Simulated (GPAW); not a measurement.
# MgTe with and without local fields

MgTe in the cubic space group F4̄3m, with a = 6.464 Å. The run used PBE in GPAW, with local fields in the random-phase approximation (RPA), on a mesh of 9 × 9 × 9 k-points, with Lorentzian lines of 0.30 eV full width, widened afterwards by a Gaussian of 0.45 eV to dampen the ripples of the k-mesh.

The dashed curve comes from the same bands and matrix elements, but takes the inner field as uniform.

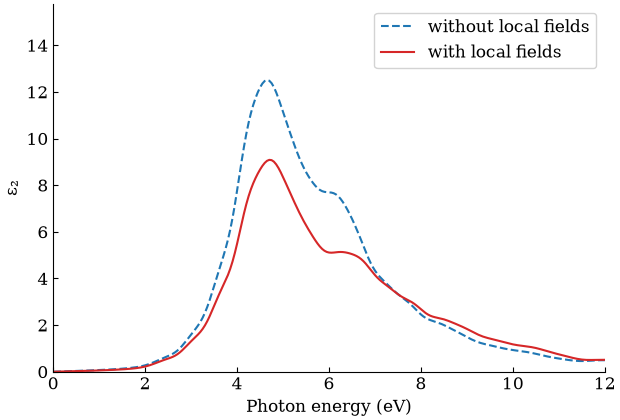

Local fields take the electrons' dielectric constant ε∞ from 5.94 to 4.94, a change of −16.9 %. Over the range shown they shrink the area under ε₂ by 19 %. The tallest peak of ε₂ stays near 4.7 eV while its height goes from 12.5 to 9.09.

Small bumps, above all near the onset, can be left over from the k-mesh. Excitons are missing, so measured absorption is stronger near its onset. PBE as a rule gives too small a gap, while the missing spin–orbit coupling, sizeable for Te, as a rule widens it. This is not the usual form of MgTe, which has the space group P6₃mc.

Unless a measurement is named, the values are calculated.

Measured cost of this study's runs, whether or not they are used above (GPAW, PBE, MgTe, 2 atoms, cutoff 500 eV), all on 1 thread of Arm Neoverse N1, shared host:

| run | k-mesh | local-field cutoff | wall time |
| --- | --- | --- | --- |
| SCF | 6×6×6 | – | 11 s |
| states at fixed density | 9×9×9 | – | 2 min |
| dielectric function | 9×9×9 | 50 eV | 15 s |

Each time is that of one step. Some steps read the files of earlier runs, which need not all be listed here.
